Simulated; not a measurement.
# Band structure of TlBr

TlBr, cubic, space group Fm3̄m (No. 225); a = 6.417 Å. The plot shows bands computed with LDA (a plane-wave cutoff of 844 eV and 6 × 6 × 6 k-points). Dots are the computed points. Zero is the top of the valence band.

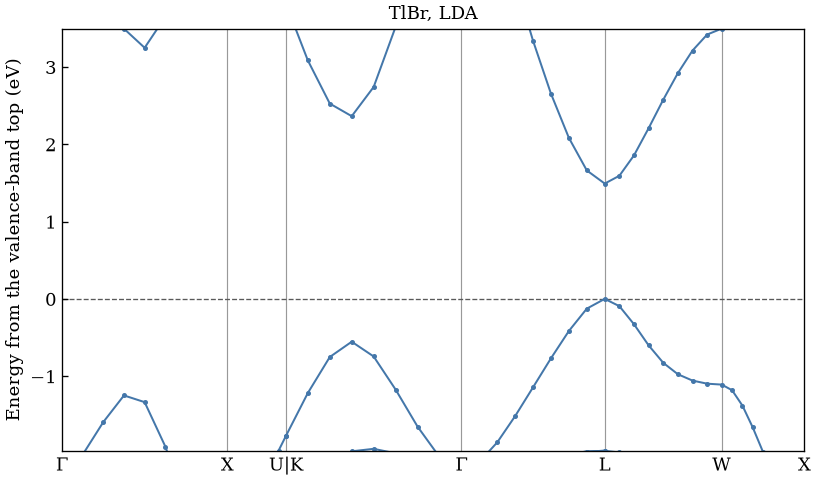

Both band edges lie at L on this path. The gap is 1.49 eV and direct on this path, to within 0.01 eV. LDA as a rule gives too small a gap, so the measured one is probably larger. The run leaves out spin–orbit coupling, which for Tl splits and shifts bands noticeably. This is not the usual form of TlBr, which has the space group Pm3̄m.

| point | highest filled (eV) | lowest empty (eV) | difference (eV) |
| --- | --- | --- | --- |
| Γ | −2.21 | 6.19 | 8.40 |
| X | −2.88 | 5.18 | 8.05 |
| U | −1.77 | 3.82 | 5.59 |
| K | −1.77 | 3.82 | 5.59 |
| L | 0.00 | 1.49 | 1.49 |
| W | −1.11 | 3.50 | 4.61 |

Some of these levels lie outside the frame of the plot.

Run times and hardware (LDA, TlBr, 2 atoms, k-mesh 6×6×6, cutoff 843.5 eV), all on 4 threads of Arm Neoverse V2, shared host:

| run | dense mesh | wall time |
| --- | --- | --- |
| SCF | – | 0.65 s |
| SCF, dense-mesh levels and bands, from a saved state | 18×18×18 | 4.9 s |
